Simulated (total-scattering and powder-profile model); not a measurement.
# Distances between atoms in KCoF₃: the function G(r)

KCoF₃ (space group Pm3̄m, No. 221); a = 4.071 Å. The reduced pair distribution function G(r) below was computed from this structure for X-rays, with data up to Q = 18 Å⁻¹.

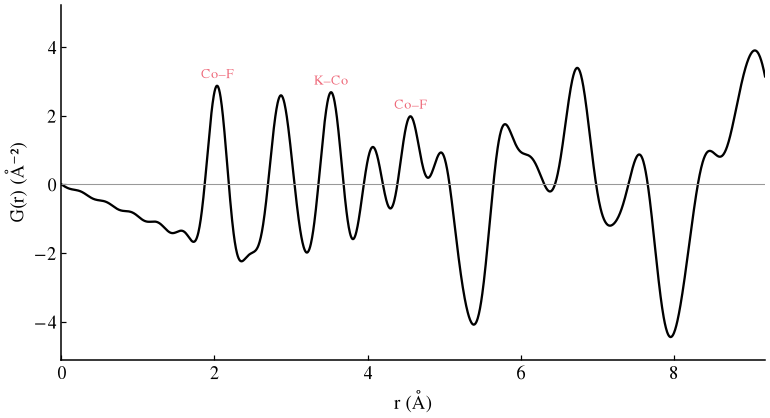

The first peak, at 2.03 Å, comes from Co–F pairs: in the structure Co has six F neighbours at 2.04 Å. Next come F–F pairs at 2.88 Å and K–F pairs at 2.88 Å. With X-rays a pair counts by the product of its electrons: Co–Co weighs 9.0 times as much as F–F. Below the first distance there are no pairs, so G(r) falls along −4πρ₀r, here with ρ₀ = 0.074 atoms/Å³; the ripples on that line and between the peaks come from the cut at Q = 18 Å⁻¹.
